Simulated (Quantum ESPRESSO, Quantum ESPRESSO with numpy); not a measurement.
# Band extrema and thermoelectric coefficients of BeSe, part 5 of 5

Wanted: the gap, valleys, effective masses and constant-relaxation-time transport of BeSe.

Quantum ESPRESSO 7.5; DFT LDA, scalar-relativistic, plane waves, GBRV ultrasoft pseudopotentials.

So far. Step 6 (Bands along a path): On this path the gap is indirect, 2.39 eV, with the valence top at Γ and the conduction bottom at X. The least direct gap is 4.42 eV. Step 7 (Effective masses): The refined gap is 2.392 eV, within a few meV of the value on the ground-state mesh. The valence top is threefold here, which spin–orbit coupling would split.

The database entry behind the starting cell differs from later determinations by our own check (about 1.3 % short), so it need not match the best structure at ambient conditions.

## 8. Transport from the interpolated bands

The bands are interpolated by star functions and summed on a fine mesh. With rigid bands and one relaxation time τ, the Seebeck coefficient is free of τ and the conductivities scale with it.

This step: DFT LDA, scalar-relativistic, plane waves, GBRV ultrasoft pseudopotentials (Quantum ESPRESSO with numpy post-processing).

Numbers from this step:

```
hole density-of-states mass at 300 K     : 1.63 m_e, all valleys
electron density-of-states mass at 300 K : 0.803 m_e, all valleys; rough where light
gap used                                 : 2.392 eV
```

Rigid bands, constant relaxation time; rows that the mesh does not resolve are left out; x, y and z agree. Transport, by row, the first 40 of 48 rows:

```
T (K)  doping (cm^-3, + holes)  mu - E_VBM (eV)  S x (uV/K)  sigma/tau x (1/(Ω m s))  kappa_e/tau x (W/(m K s))  S² sigma/tau x (W/(m K² s))  R_H, B along z (cm³/C)  Lorenz number (1e-8 V²/K²)  conductivity mass (m_e)  minority/majority carriers  mean S with tau ~ 1/DOS (uV/K)
  300                 -1.00e21            2.807       -25.5                  6.88e19                    4.98e14                      4.47e10                -0.00546                        2.41                     0.41                    3.60e-49                           -11.1
  300                 -3.00e20            2.585       -54.6                  2.28e19                    1.58e14                      6.80e10                 -0.0188                        2.31                    0.371                    6.40e-45                           -32.5
  300                 -1.00e20            2.482      -102.8                  7.93e18                    5.13e13                      8.38e10                 -0.0568                        2.16                    0.355                    1.00e-42                           -71.3
  300                 -3.00e19             2.42      -180.9                  2.45e18                    1.45e13                      8.01e10                   -0.19                        1.98                    0.345                    3.90e-41                            -139
  300                 -1.00e19            2.381      -267.1                  8.25e17                    4.67e12                      5.88e10                  -0.568                        1.89                    0.342                    5.20e-40                          -221.2
  300                 -3.00e18            2.347      -367.9                  2.48e17                    1.38e12                      3.36e10                   -1.89                        1.85                     0.34                    6.60e-39                          -320.2
  300                 -1.00e18            2.317      -461.7                  8.28e16                    4.58e11                      1.77e10                   -5.68                        1.84                     0.34                    6.20e-38                          -413.5
  300                 -1.00e17            2.257      -659.7                  8.29e15                    4.57e10                       3.61e9                   -56.8                        1.84                     0.34                    6.30e-36                          -611.3
  300                  1.00e17           0.1619       773.6                  5.71e15                    2.97e10                       3.42e9                    55.3                        1.73                    0.494                    6.30e-36                           715.8
  300                  1.00e18           0.1022       575.2                  5.71e16                    2.97e11                      1.89e10                    5.53                        1.73                    0.494                    6.30e-38                           517.8
  300                  3.00e18           0.0735       480.8                  1.71e17                    8.90e11                      3.96e10                    1.84                        1.73                    0.493                    6.90e-39                             424
  300                  1.00e19           0.0414       377.8                  5.72e17                    2.97e12                      8.16e10                   0.549                        1.73                    0.493                    6.00e-40                           323.2
  300                  3.00e19           0.0103       284.9                  1.72e18                    8.96e12                      1.40e11                   0.181                        1.74                    0.492                    5.90e-41                           236.3
  300                  1.00e20          -0.0301       186.3                  5.72e18                    3.08e13                      1.99e11                  0.0527                        1.79                    0.492                    3.70e-42                           151.4
  300                  3.00e20          -0.0843       105.5                  1.67e19                    1.01e14                      1.86e11                  0.0168                        2.03                    0.506                    1.50e-43                            79.5
  300                  1.00e21          -0.1975          51                  5.09e19                    3.55e14                      1.32e11                 0.00482                        2.32                    0.553                    5.80e-46                            31.1
  600                 -1.00e21            2.801       -50.9                  6.82e19                    9.55e14                      1.77e11                -0.00544                        2.33                    0.413                    4.90e-25                           -24.6
  600                 -3.00e20            2.574      -102.2                  2.25e19                    2.87e14                      2.34e11                 -0.0188                        2.13                    0.376                    1.30e-22                           -66.9
  600                 -1.00e20            2.458      -172.7                  7.75e18                    9.21e13                      2.31e11                 -0.0567                        1.98                    0.364                    3.70e-21                          -129.4
  600                 -3.00e19            2.373      -265.8                  2.36e18                    2.69e13                      1.67e11                  -0.189                         1.9                    0.358                    6.40e-20                          -217.8
  600                 -1.00e19             2.31      -357.1                  7.92e17                    8.87e12                      1.01e11                  -0.568                        1.87                    0.356                    6.60e-19                          -307.5
  600                 -3.00e18            2.245      -459.7                  2.38e17                    2.65e12                      5.03e10                   -1.89                        1.85                    0.355                    7.60e-18                          -409.5
  600                 -1.00e18            2.188        -554                  7.94e16                    8.82e11                      2.44e10                   -5.68                        1.85                    0.355                    7.00e-17                          -503.6
  600                 -1.00e17            2.068      -752.3                  7.94e15                    8.82e10                       4.50e9                   -56.8                        1.85                    0.355                    7.00e-15                          -701.8
  600                  1.00e17           0.3832       854.5                  5.48e15                    5.64e10                       4.00e9                    51.5                        1.71                    0.514                    7.00e-15                           810.6
  600                  1.00e18            0.264       656.1                  5.48e16                    5.64e11                      2.36e10                    5.15                        1.71                    0.514                    7.00e-17                           612.2
  600                  3.00e18            0.207       561.5                  1.64e17                    1.69e12                      5.18e10                    1.71                        1.72                    0.514                    7.80e-18                           517.7
  600                  1.00e19           0.1441         458                  5.48e17                    5.65e12                      1.15e11                   0.514                        1.72                    0.515                    6.90e-19                           414.5
  600                  3.00e19           0.0853         364                  1.64e18                    1.70e13                      2.17e11                   0.171                        1.73                    0.515                    7.40e-20                           321.4
  600                  1.00e20           0.0162       262.6                  5.43e18                    5.78e13                      3.74e11                  0.0508                        1.77                    0.519                    5.80e-21                           222.3
  600                  3.00e20          -0.0601         175                  1.60e19                    1.81e14                      4.89e11                  0.0166                        1.89                    0.529                    4.40e-22                           137.9
  600                  1.00e21          -0.1868        96.3                  5.00e19                    6.35e14                      4.64e11                 0.00485                        2.12                    0.563                    1.10e-23                            64.9
  900                 -1.00e21             2.79       -75.5                  6.74e19                    1.36e15                      3.84e11                 -0.0054                        2.25                    0.418                    7.50e-17                           -39.4
  900                 -3.00e20            2.553      -140.9                  2.20e19                    4.01e14                      4.36e11                 -0.0187                        2.03                    0.385                    5.30e-15                           -97.5
  900                 -1.00e20            2.419      -220.6                  7.54e18                    1.30e14                      3.67e11                 -0.0564                        1.91                    0.374                    8.90e-14                            -172
  900                 -3.00e19            2.308      -318.3                  2.29e18                    3.84e13                      2.32e11                  -0.188                        1.86                    0.369                    1.30e-12                          -267.1
  900                 -1.00e19            2.217      -411.1                  7.66e17                    1.27e13                      1.30e11                  -0.566                        1.85                    0.368                    1.20e-11                          -359.1
  900                 -3.00e18            2.122      -514.2                  2.30e17                    3.82e12                      6.09e10                   -1.89                        1.84                    0.367                    1.40e-10                          -461.9
  900                 -1.00e18            2.036      -608.7                  7.68e16                    1.27e12                      2.84e10                   -5.66                        1.84                    0.367                     1.20e-9                          -556.3
  900                 -1.00e17            1.857      -807.1                  7.68e15                    1.27e11                       5.00e9                   -56.6                        1.84                    0.367                     1.20e-7                          -754.6
```

Mean of the diagonal. The Seebeck coefficient by p-type doping:

```
p-type doping (cm^-3)  300 K (μV/K)  600 K (μV/K)  900 K (μV/K)
               1.0e17           774           854           905
               1.0e18           575           656           706
               3.0e18           481           562           612
               1.0e19           378           458           508
               3.0e19           285           364           414
               1.0e20           186           263           312
               3.0e20           106           175           222
               1.0e21            51          96.3           133
```

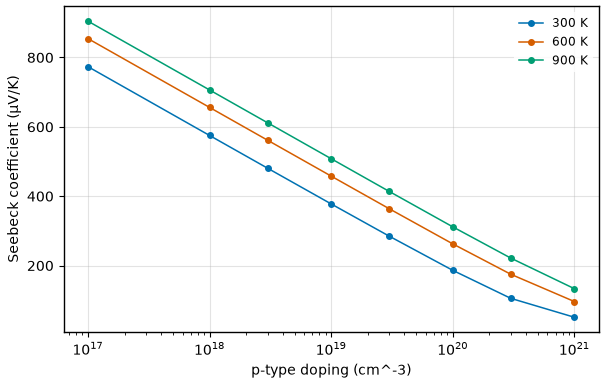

Seebeck coefficient, plotted against p-type doping.

The density of states by energy, zero at the valence-band maximum; read off at these points:

```
energy (eV)  density of states (states/eV/cell)
     -1.500                                1.33
     -1.400                                1.40
     -1.250                                1.31
     -1.000                               0.927
     -0.750                               0.637
     -0.500                               0.405
     -0.250                                0.28
      0.000                               0.013
      0.250                                   0
      0.500                                   0
      0.750                                   0
      1.000                                   0
      1.250                                   0
      1.500                                   0
      1.750                                   0
      2.000                                   0
      2.250                                   0
      2.500                               0.057
      2.750                               0.116
      3.000                               0.192
      3.250                               0.244
      3.500                               0.348
      3.750                               0.448
```

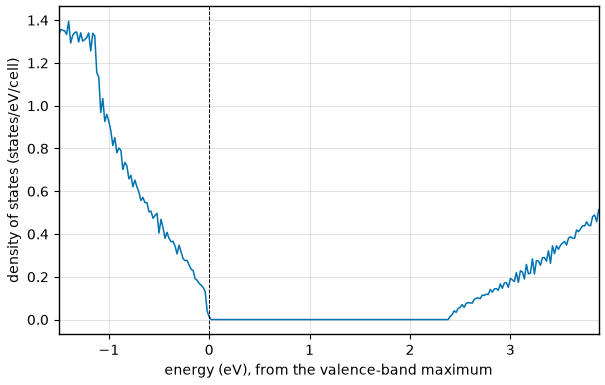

Density of states against energy.

Settings: bands on 22×22×22 points, 2036 star functions (5 a point), sums on 120×120×120; no shift of the gap.

The thermal density-of-states mass of electrons, 0.80 mₑ, agrees with 0.79 mₑ from the curvature and the valley count.

## 9. Results

```
gap                                                      : 2.392 eV, indirect
valence-band maximum                                     : Γ
conduction-band minimum                                  : X
electron masses (mₑ)                                     : 0.257, 0.257, 0.832
electron valleys                                         : 3
hole masses along [100], from the top branch down (mₑ)   : 0.445, 0.445, 0.237
hole masses along [111], from the top branch down (mₑ)   : 1.06, 1.06, 0.146
Seebeck coefficient at 300 K, n-type 1e19 cm⁻³ (x, y, z) : -267, -267, -267 µV/K
Seebeck coefficient at 300 K, p-type 1e19 cm⁻³ (x, y, z) : 378, 378, 378 µV/K
```

What this shows: BeSe has an indirect gap of 2.39 eV at this level, from Γ to X, with conductivity masses of 0.33 mₑ (from the curvature) for electrons and 0.49 mₑ (thermal average) for holes. The conduction valley is strongly anisotropic: its heaviest mass is 3.2 times its lightest. The valence top is 3-fold degenerate, so holes have several branches whose masses depend on direction. Spin–orbit coupling, left out here, would split a branch off, which lowers the hole density of states and the p-type Seebeck coefficient. At 1e20 cm⁻³ and 300 K the power factor over τ is larger for holes, by a factor of 2.4; equal relaxation times are assumed, which favours heavy bands. Between 1e17 and 1e18 cm⁻³ the Seebeck coefficient of holes falls by 198 µV/K, the (k/e) ln 10 = 198 µV/K a decade of a non-degenerate gas. Semilocal functionals usually give gaps that are too small, and light masses that are too light along with them. Spin–orbit coupling is left out, which can shift and split bands of the heavier elements.

Wall times in the study that this comes from, which may hold more runs than are used here (Quantum ESPRESSO's pw.x, LDA, BeSe, 2 atoms, cutoff 45 Ry), all on 4 MPI ranks of Arm Neoverse V1, shared host:

| run | k-mesh | dense mesh | runs | wall time |
| --- | --- | --- | --- | --- |
| SCF | 6×6×6 | – | 1 | 1.9 s |
| cell relaxation | 8×8×8 | – | 1 | 10 s |
| SCF | 8×8×8 | – | 1 | 2.9 s |
| states at fixed density | 22×22×22 | 22×22×22 | 1 | 32 s |
| bands at fixed density | – | – | 2 | 5.4 to 9.6 s each |

Each time is that of one step. Some steps read the files of earlier runs, which need not all be listed here.

[Launcher and loader lines and one remark on files are left out of these logs.]

[Logs are printed without paths, hosts, clocks, repeated set-up lines and the standing remarks that a program may print on its own settings, such as how far it seeks lower states.]

[Hosts, paths, dates, database ids (printed as entryN), source tags and the programs' standing remarks are cut or masked in the printed files.]
